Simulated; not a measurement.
# H_i (antibonding, by C) in C (Fd-3m), charge −1

Aim: the structure, spin and electronic states of H_i (antibonding, by C) in C (Fd-3m) with charge −1. The model is a cell of 128 host atoms with 1 H put in.

Method: plane-wave PAW DFT, PBEsol; relaxation and single points of a defect supercell at fixed charge in a uniform background.

### Step 1. Set-up

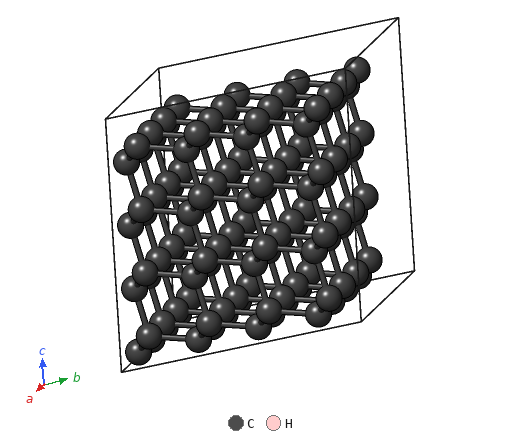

The cell as given, slightly off an axis (carbon dark grey, hydrogen pink). H lies hidden behind other atoms in this view.

The cell holds 129 atoms: 128 C and 1 H. Cell: a = 10.052 Å, b = 10.052 Å, c = 10.052 Å, α = 60.0°, β = 60.0°, γ = 60.0°. It derives from C (space group Fd-3m). Nearest the centre at fractional (0.634, 0.455, 0.455): H129 at 0.00 Å, C85 at 1.10 Å, C86 at 1.57 Å, C84 at 1.57 Å, C78 at 1.57 Å, C117 at 1.74 Å, C115 at 1.74 Å, C109 at 1.74 Å. The cell carries charge −1.

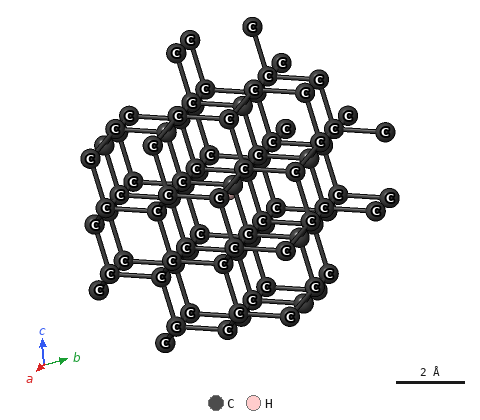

The atoms within 5 Å of the centre. H lies hidden behind other atoms in this view.

Screening for the image-charge correction: ε∞ = 5.87, ε0 = 5.87, from a response run on this crystal (DFPT, PBEsol) at that run's own cell.

The cell's shortest repeat is 10.1 Å.

### Step 2. Relaxing the atoms, PBEsol

Random displacements of about 0.05 Å break the site symmetry at the start, so that the relaxation can reach a distorted minimum if there is one. Forces are taken at one point at (¼, ¼, ¼). The cell holds 1 electron more than the neutral one, with a uniform background that keeps it neutral on the whole.

File qm1.relax/input.yaml:

```yaml
crystal:
  lattice:
    - [0.0, 7.10752372, 7.10752372]
    - [7.10752372, 0.0, 7.10752372]
    - [7.10752372, 7.10752372, 0.0]
  atoms:
    - { symbol: C, position: [0.0, 0.0, 0.0] }
    - { symbol: C, position: [0.0625, 0.0625, 0.0625] }
[... 8 atom lines left out ...]
    - { symbol: C, position: [0.0, 0.25, 0.25] }
    - { symbol: C, position: [0.0625, 0.3125, 0.3125] }
    - { symbol: C, position: [0.0, 0.25, 0.5] }
[... 5 atom lines left out ...]
    - { symbol: C, position: [0.0, 0.5, 0.25] }
[... 26 atom lines left out ...]
    - { symbol: C, position: [0.3125, 0.3125, 0.5625] }
[... 1 atom line left out ...]
    - { symbol: C, position: [0.3125, 0.3125, 0.8125] }
[... 3 atom lines left out ...]
    - { symbol: C, position: [0.3125, 0.5625, 0.3125] }
    - { symbol: C, position: [0.25, 0.5, 0.5] }
    - { symbol: C, position: [0.3125, 0.5625, 0.5625] }
    - { symbol: C, position: [0.25, 0.5, 0.75] }
    - { symbol: C, position: [0.3125, 0.5625, 0.8125] }
[... 3 atom lines left out ...]
    - { symbol: C, position: [0.3125, 0.8125, 0.3125] }
    - { symbol: C, position: [0.25, 0.75, 0.5] }
    - { symbol: C, position: [0.3125, 0.8125, 0.5625] }
[... 7 atom lines left out ...]
    - { symbol: C, position: [0.5625, 0.0625, 0.5625] }
[... 1 atom line left out ...]
    - { symbol: C, position: [0.5625, 0.0625, 0.8125] }
[... 3 atom lines left out ...]
    - { symbol: C, position: [0.5625, 0.3125, 0.3125] }
    - { symbol: C, position: [0.5, 0.25, 0.5] }
    - { symbol: C, position: [0.5625, 0.3125, 0.5625] }
    - { symbol: C, position: [0.5, 0.25, 0.75] }
    - { symbol: C, position: [0.5625, 0.3125, 0.8125] }
[... 2 atom lines left out ...]
    - { symbol: C, position: [0.5, 0.5, 0.25] }
    - { symbol: C, position: [0.5625, 0.5625, 0.3125] }
    - { symbol: C, position: [0.5, 0.5, 0.5] }
    - { symbol: C, position: [0.5625, 0.5625, 0.5625] }
    - { symbol: C, position: [0.5, 0.5, 0.75] }
    - { symbol: C, position: [0.5625, 0.5625, 0.8125] }
[... 1 atom line left out ...]
    - { symbol: C, position: [0.5625, 0.8125, 0.0625] }
    - { symbol: C, position: [0.5, 0.75, 0.25] }
    - { symbol: C, position: [0.5625, 0.8125, 0.3125] }
    - { symbol: C, position: [0.5, 0.75, 0.5] }
    - { symbol: C, position: [0.5625, 0.8125, 0.5625] }
[... 7 atom lines left out ...]
    - { symbol: C, position: [0.8125, 0.0625, 0.5625] }
[... 4 atom lines left out ...]
    - { symbol: C, position: [0.75, 0.25, 0.25] }
    - { symbol: C, position: [0.8125, 0.3125, 0.3125] }
    - { symbol: C, position: [0.75, 0.25, 0.5] }
    - { symbol: C, position: [0.8125, 0.3125, 0.5625] }
    - { symbol: C, position: [0.75, 0.25, 0.75] }
[... 2 atom lines left out ...]
    - { symbol: C, position: [0.8125, 0.5625, 0.0625] }
    - { symbol: C, position: [0.75, 0.5, 0.25] }
    - { symbol: C, position: [0.8125, 0.5625, 0.3125] }
    - { symbol: C, position: [0.75, 0.5, 0.5] }
    - { symbol: C, position: [0.8125, 0.5625, 0.5625] }
[... 4 atom lines left out ...]
    - { symbol: C, position: [0.75, 0.75, 0.25] }
[... 5 atom lines left out ...]
    - { symbol: H, position: [0.634029, 0.455324, 0.455324] }
  host:
    repeats: [4, 4, 4]
    atoms:
      - { symbol: C, position: [0.0, 0.0, 0.0] }
      - { symbol: C, position: [0.25, 0.25, 0.25] }
total_charge: -1
basis:
  ecutwfc: 420
  xc_grid: 2
hamiltonian:
  xc: pbesol
  pseudopotentials: { kind: paw, paw: { folder: soft_1 }, xc_functional: pbe }
kpoints:
  mp_grid: { grid: [1, 1, 1], shift: [0.25, 0.25, 0.25] }
scf:
  occupations: { method: fixed }
  max_iter: 60
output:
  forces: true
  charged_corrections:
    epsilon: 5.87
    static_epsilon: 5.87
    defect_position: [0.634029, 0.455324, 0.455324]
relax:
  f_tol: 0.02
  max_steps: 80
  random_displacement: { amplitude: 0.05, seed: 636 }
checkpoint:
  write: "../qm1.relax.run"
  compress: false
  write_wavefunctions: true
  write_every: 100000
```

Started as:

```
$ dft run input.yaml --threads 4 --pin off --max-ram 7536MiB --backend cpu --events-out ev --progress --plain --runs-dir out
```

Numbers of over 12 decimals in the logs are rounded to 6 here.

What it wrote:

```text
[... repeated set-up lines and file paths are left out, and long positions are rounded to six places ...]
Engine: dft, aarch64-unknown-linux-gnu
Pseudopotentials: kind: paw
Pseudopotential: C, paw, valence charge 4, recommended cutoff 420 eV (normal), soft_1/C.paw
Pseudopotential: H, paw, valence charge 1, recommended cutoff 420 eV (normal), soft_1/H.paw
Functional definition: PBEsol
  exchange = pbesol_x
  correlation = pbesol_c
Crystal: 129 atoms, lattice volume = 718.100 Å³
Basis set: ecut = 420 eV, 14163 PW (Γ), exchange–correlation on 144×144×144 points (8 copies of the dense FFT grid, shifted against one another)
Bands: 386, of which v1, the nominal top of the filled ones, is band 257 counted from 1 (256 counted from 0)
Symmetry: 1 space group operations
k-points: 1
Non-local potential: C, projectors of the file, l = 0: 2, l = 1: 2, l = 2: 1
Non-local potential: H, projectors of the file, l = 0: 2, l = 1: 1
PAW form: soft (Blöchl's): semilocal exchange-correlation on the pseudo side does not see the compensation charge
PAW frozen core: C, regenerated for the run's functional, and the local potential with it (the file was generated under x = pbe(κ = 0.804, μ = 0.219515), c = pbe(β = 0.066725))
PAW one-centre angular grid: C, 110 points (default); XC on 64 Gauss nodes
PAW one-centre angular grid: H, 110 points (default); XC on 64 Gauss nodes
Initial density: superposition of atomic densities (chi_scale 0.1, normalization cell, long waves kept (reshape's long-wave potential 0.04 eV rms))
Initial wavefunctions: pseudopotential atomic-orbital guess
Functional: x = pbesol(κ = 0.804, μ = 0.123457), c = pbesol(β = 0.046)
SCF iter   1: F=—  HF=-31592.755672 eV  |F-HF|=—  |Δ(HF+E_count)|=         —  Δρ=1.41e-1  dr2=1.01e2  ethr=3.10e-3  ⟨swp⟩=4.0  Hψ=1310  notcnv=0  defer=121
preconditioner: auto → Resta (q_TF=auto, 2.580 Å⁻¹)  ε∞=4.3  [insulator: Δε(μ)=1.571 eV  Ē_g=17.271 eV  n_scr=180 (ndim 8)  ℏωp=31.4 eV  f_vac=0.000  ε∞_Penn≈4.3]
SCF iter   2: F=—  HF=-31565.474825 eV  |F-HF|=—  |Δ(HF+E_count)|=    2.73e1  Δρ=7.60e-2  dr2=2.99e1  ethr=3.10e-3  ⟨swp⟩=2.0  Hψ=660  notcnv=0  defer=120
SCF iter   3: F=—  HF=-31553.996618 eV  |F-HF|=—  |Δ(HF+E_count)|=    1.15e1  Δρ=7.27e-3  dr2=2.93e-1  ethr=3.10e-3  ⟨swp⟩=2.0  Hψ=532  notcnv=0  defer=120
SCF iter   4: F=—  HF=-31554.054563 eV  |F-HF|=—  |Δ(HF+E_count)|=   5.79e-2  Δρ=2.80e-3  dr2=3.80e-2  ethr=5.70e-5  ⟨swp⟩=3.0  Hψ=704  notcnv=0  defer=127
SCF iter   5: F=—  HF=-31554.071411 eV  |F-HF|=—  |Δ(HF+E_count)|=   1.68e-2  Δρ=6.08e-4  dr2=2.05e-3  ethr=7.40e-6  ⟨swp⟩=3.0  Hψ=418  notcnv=0  defer=127
SCF iter   6: F=—  HF=-31554.071428 eV  |F-HF|=—  |Δ(HF+E_count)|=   1.72e-5  Δρ=1.33e-4  dr2=1.10e-4  ethr=4.00e-7  ⟨swp⟩=2.0  Hψ=643  notcnv=0  defer=127
SCF iter   7: F=-31554.071475 eV  HF=-31554.071475 eV  |F-HF|=4.66e-7  |Δ(HF+E_count)|=   4.64e-5  Δρ=2.65e-5  dr2=2.75e-6  ethr=1.95e-9  ⟨swp⟩=3.0  Hψ=1171  notcnv=0
SCF 1 converged in 7 iterations: F = -31554.071475 eV  dr2 = 2.75e-6
  greatest PAW one-centre occupation: 0.661 electrons in one spin orbital (limit 2), on the C atom at site 53 (counted from 0), in its partial waves of l = 0
relax step   1: F+E_penalty+E_count = -31554.07147510 eV  Δ(F+E_penalty+E_count) = +0.000e0 eV  max|allowed force component| = 4.560e0 eV/Å  Δτ_max = 0.0000 Å  (7 SCF iters, dr2 threshold 1.00e-5 eV, accepted)
[... the SCF cycles and remarks between the steps are left out from here to the last step ...]
relax step   2: F+E_penalty+E_count = -31560.84189767 eV  Δ(F+E_penalty+E_count) = -6.770e0 eV  max|allowed force component| = 2.442e0 eV/Å  Δτ_max = 0.1709 Å  (5 SCF iters, dr2 threshold 1.00e-4 eV, accepted)
relax step   3: F+E_penalty+E_count = -31562.60341406 eV  Δ(F+E_penalty+E_count) = -1.762e0 eV  max|allowed force component| = 9.035e-1 eV/Å  Δτ_max = 0.1302 Å  (5 SCF iters, dr2 threshold 1.00e-4 eV, accepted)
relax step   4: F+E_penalty+E_count = -31562.70753803 eV  Δ(F+E_penalty+E_count) = -1.041e-1 eV  max|allowed force component| = 1.956e-1 eV/Å  Δτ_max = 0.0657 Å  (5 SCF iters, dr2 threshold 1.00e-4 eV, accepted)
relax step   5: F+E_penalty+E_count = -31562.70139149 eV  Δ(F+E_penalty+E_count) = +6.147e-3 eV  max|allowed force component| = 5.406e-1 eV/Å  Δτ_max = 0.0567 Å  (5 SCF iters, dr2 threshold 2.39e-6 eV, rejected (line search))
relax step   6: F+E_penalty+E_count = -31562.71736821 eV  Δ(F+E_penalty+E_count) = -9.830e-3 eV  max|allowed force component| = 6.352e-2 eV/Å  Δτ_max = 0.0217 Å  (6 SCF iters, accepted)
relax step   7: F+E_penalty+E_count = -31562.71789446 eV  Δ(F+E_penalty+E_count) = -5.263e-4 eV  max|allowed force component| = 2.058e-2 eV/Å  Δτ_max = 0.0034 Å  (5 SCF iters, accepted)
SCF iter   1: F=—  HF=-31562.718667 eV  |F-HF|=—  |Δ(HF+E_count)|=         —  Δρ=8.61e-5  dr2=4.36e-5  ethr=9.22e-8  ⟨swp⟩=5.0  Hψ=716  notcnv=0  defer=120
SCF iter   2: F=—  HF=-31562.717949 eV  |F-HF|=—  |Δ(HF+E_count)|=   7.18e-4  Δρ=3.98e-5  dr2=6.66e-6  ethr=8.48e-9  ⟨swp⟩=2.0  Hψ=445  notcnv=0  defer=120
SCF iter   3: F=—  HF=-31562.717947 eV  |F-HF|=—  |Δ(HF+E_count)|=   2.14e-6  Δρ=8.89e-6  dr2=4.43e-7  ethr=1.30e-9  ⟨swp⟩=2.0  Hψ=455  notcnv=0  defer=120
SCF iter   4: F=-31562.717947 eV  HF=-31562.717947 eV  |F-HF|=1.10e-8  |Δ(HF+E_count)|=   1.14e-7  Δρ=1.99e-6  dr2=2.61e-8  ethr=1.95e-11  ⟨swp⟩=4.0  Hψ=955  notcnv=0
SCF 8 converged in 4 iterations: F = -31562.717947 eV  dr2 = 2.61e-8
relax step   8: F+E_penalty+E_count = -31562.71794696 eV  Δ(F+E_penalty+E_count) = -5.250e-5 eV  max|allowed force component| = 5.010e-3 eV/Å  Δτ_max = 0.0010 Å  (4 SCF iters, accepted)
NSCF: frozen V_eff on 1 k-points
the band table was solved once a step of the walk had ended and its energy, with any forces and stress, was formed, with the checks that follow a solve (1823 applications of the Hamiltonian). They found nothing against the state; [...]
SCF converged after 4 iterations
Free energy (F): -31562.717947 eV
Harris-Foulkes:  -31562.717947 eV  (|F-HF|=1.10e-8)
Internal energy: -31562.717947 eV  (E = F + TS)
E sigma→0 (E₀):  -31562.717947 eV
Fermi energy:    16.017867 eV
--- Per-component energies (eV) ---
  E_band       = 2313.629570
  E_kinetic    = 11596.122556
  E_local      = -7006.738484  (includes V_loc(G=0)·N_el)
  E_nonlocal   = 2946.780573
  E_hartree    = 1672.967654
  E_xc         = -6102.691953
  E_vxc        = -7562.525629  (∫ρ·V_xc dr)
  E_paw        = -12303.231766  (= ΣΔE_a)
  E_vpaw       = -1005.945910  (= ΣTr[D̂ρ^β])
  E_aug_tail   = 0.001361  (compensation charges beyond the density's cutoff)
  E_ewald      = -22368.628751
  E_core_change = 2.700862  (= ΣΔE_core)
  E_smearing   = -0.000000  (= −TS)
  E_closure    = -0.000000  (closes the sum)
  E_deformation_potential = -21.851357  (in the stress; not in F)
  Σ components = -31562.717947   (vs F -31562.717947, Δ=0.00e0)
--- Forces (eV/Å), atoms counted from 1 ---
  atom   1  C     -0.00025436     0.00047926     0.00042401
  atom   2  C     -0.00047807    -0.00023464     0.00006318
  [... 75 atoms left out ...]
  atom  78  C      0.00003376     0.00043314     0.00003276
  [... 5 atoms left out ...]
  atom  84  C      0.00035251     0.00067902     0.00033063
  atom  85  C      0.00286127    -0.00020167     0.00051870
  atom  86  C     -0.00170246    -0.00099307    -0.00054971
  [... 22 atoms left out ...]
  atom 109  C      0.00022498     0.00088374     0.00056543
  atom 110  C      0.00008023    -0.00147659     0.00015074
  [... 4 atoms left out ...]
  atom 115  C      0.00037832     0.00022532     0.00105062
  atom 116  C      0.00022002    -0.00001844    -0.00191619
  atom 117  C      0.00072598     0.00061378     0.00057091
  [... 11 atoms left out ...]
  atom 129  H     -0.00500973     0.00004967    -0.00030315
  max |Σ_I F_I| component: 1.81e-5 eV/Å
--- Charged-cell corrections in eV (Makov–Payne, q = -1.000 e, ε = 5.870) ---
  F (periodic)     = -31562.717947  (uncorrected; the corrections below are reported, never added to it)
  E_corr1          = +0.395605  (monopole, q²α_M/2εL)
  F Makov-Payne    = -31562.322342  (F + E_corr1; no measured alignment; for a localised charge, not one spread in a band: unchecked)
  no potential alignment in this run, which stands beside a crystal: run the host's input off dft write-host-input, and read the two finished runs by dft place-levels (neither reads a slab, a wire or a sheet, whose cell leaves a vacuum)
--- Band table (eV) ---
  k-point 0: bands = ["-8.0889", "-7.2226", "-6.7063", "-6.6400", [... 378 left out ...] "24.4948", "24.5019", "24.5114", "24.5203"]
--- Relaxed structure (8 steps of the walk, 7 accepted, 0 SCFs on fresh bases) ---
  F+E_penalty+E_count = -31562.71794696 eV   max|allowed force component| = 5.010e-3 eV/Å
  atoms:
    - { symbol: C, position: [-0.000307, -0.000404, 0.000224] }
    - { symbol: C, position: [0.062271, 0.062150, 0.062779] }
    [... 75 atoms left out ...]
    - { symbol: C, position: [0.563874, 0.305475, 0.565486] }
    [... 5 atoms left out ...]
    - { symbol: C, position: [0.563873, 0.564859, 0.306101] }
    - { symbol: C, position: [0.538513, 0.486555, 0.487184] }
    - { symbol: C, position: [0.563659, 0.564612, 0.565242] }
    [... 22 atoms left out ...]
    - { symbol: C, position: [0.752254, 0.244503, 0.501553] }
    - { symbol: C, position: [0.813529, 0.310767, 0.564279] }
    [... 4 atoms left out ...]
    - { symbol: C, position: [0.752254, 0.500925, 0.245130] }
    - { symbol: C, position: [0.813530, 0.563652, 0.311394] }
    - { symbol: C, position: [0.752249, 0.501132, 0.501759] }
    [... 11 atoms left out ...]
    - { symbol: H, position: [0.673685, 0.441029, 0.441651] }
```

Wall time 88 s (4 threads of Arm Neoverse V2, shared host); peak memory 1.9 GiB; 5.4 min of CPU time.

The steps of the relaxation:

```
step  energy less that of the first step (eV)  largest force component (eV/Å)
   1                                   0.0000                          4.5596
   2                                  -6.7704                          2.4423
   3                                  -8.5319                          0.9035
   4                                  -8.6361                          0.1956
   5                                  -8.6299                          0.5406
   6                                  -8.6459                          0.0635
   7                                  -8.6464                          0.0206
   8                                  -8.6465                          0.0050
```

Relaxation step 5 was tried and not accepted.

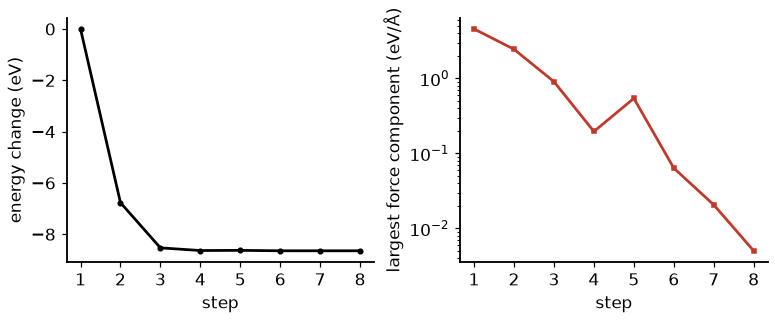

Energy and largest force along the relaxation.

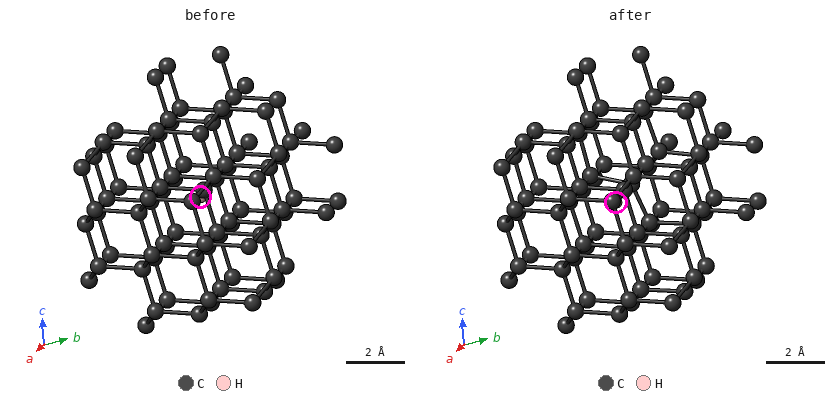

Before and after: the atoms that start within 5 Å of the centre. H129, which moves most, is ringed if it is among them. H lies hidden behind other atoms in this view.

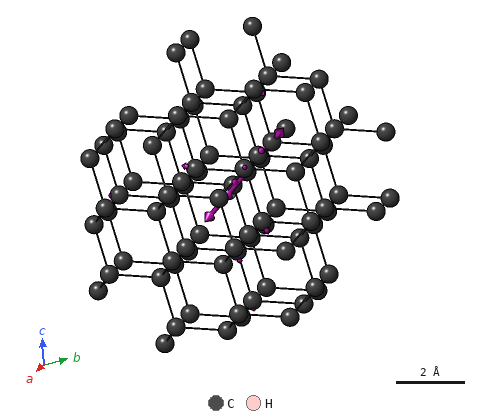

Displacements in the relaxation from the typed sites near the centre, exaggerated, the mean shift taken out; the longest in the cell stands for 0.32 Å. H lies hidden behind other atoms in this view.

The atoms that moved most (Å, from the sites as typed, ahead of the random displacement, the mean shift of all atoms taken out):

| atom | dx | dy | dz | length |
| --- | --- | --- | --- | --- |
| H129 | -0.195 | 0.182 | 0.182 | 0.323 |
| C85 | -0.183 | 0.180 | 0.180 | 0.314 |
| C54 | 0.075 | -0.068 | -0.068 | 0.122 |
| C84 | -0.025 | -0.038 | 0.029 | 0.054 |
| C78 | -0.025 | 0.029 | -0.038 | 0.054 |
| C86 | 0.038 | 0.025 | 0.025 | 0.052 |
| C117 | 0.024 | 0.026 | 0.026 | 0.044 |
| C115 | -0.025 | -0.021 | 0.025 | 0.041 |

The largest force component ends at 0.0050 eV/Å, within the tolerance of 0.02 eV/Å. The energy fell by 8.65 eV, counted from the randomly displaced start.

Neighbours of H129 at the end:

```
atom  distance (Å)
 C85         1.109
C115         1.617
C109         1.617
C117         1.635
 C84         1.749
 C78         1.749
 C86         1.762
C108         1.853
C116         1.868
C110         1.868
```

(Part 1 of 2 ends here.)

[Logs are printed without paths, hosts, clocks, repeated set-up lines and the standing remarks that a program may print on its own settings, such as how far it seeks lower states.]

[Hosts, paths, dates, database ids (printed as entryN), source tags and the programs' standing remarks are cut or masked in the printed files.]

[A defect's name tells the site on which it was built; relaxed atoms can leave that site.]

[For some hosts the program warned that the k-mesh of the response run may be too coarse for force constants and the static dielectric constant; such warnings are not shown here.]
